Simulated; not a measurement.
# Where the states of HgS lie

HgS, trigonal, space group P3₂21 (No. 154), with a = 4.145 Å and c = 9.496 Å. Calculated with the PBE functional (a plane-wave cutoff of 898 eV and 6 × 6 × 4 k-points); the density of states was taken on 12 × 12 × 6 k-points. Zero is the top of the valence band. Much of the empty weight without a curve is what the projection leaves unassigned; the run counts them as Hg 6p, though other empty shells have a part in them.

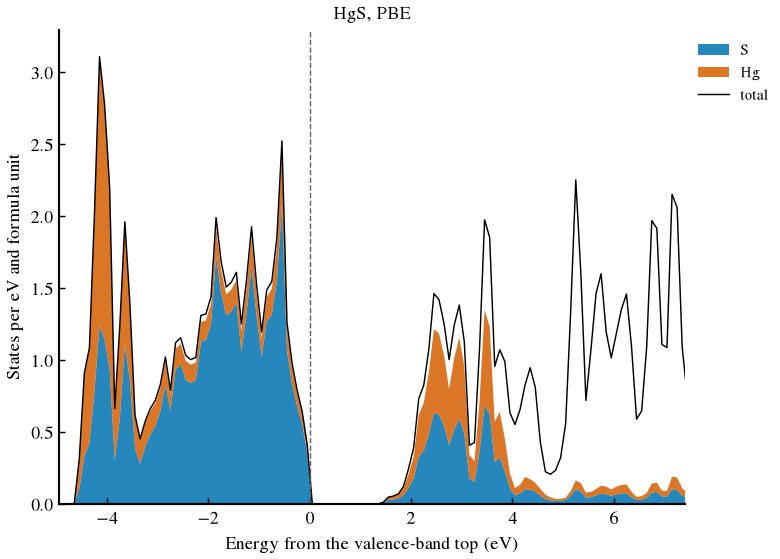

At the top of the valence band, within 1 eV of its edge, the states are mostly S 3p (84 %). The gap is 1.4 eV wide.

PBE as a rule gives too small a gap. Spin–orbit coupling is left out; it splits the Hg 5d level in two, over 1 eV apart.

The run (SCF, bands and DOS, PBE, HgS, 6 atoms, k-mesh 6×6×4, cutoff 898 eV, dense mesh 12×12×6) took 3.8 min on 2 threads of Arm Neoverse V2, shared host.
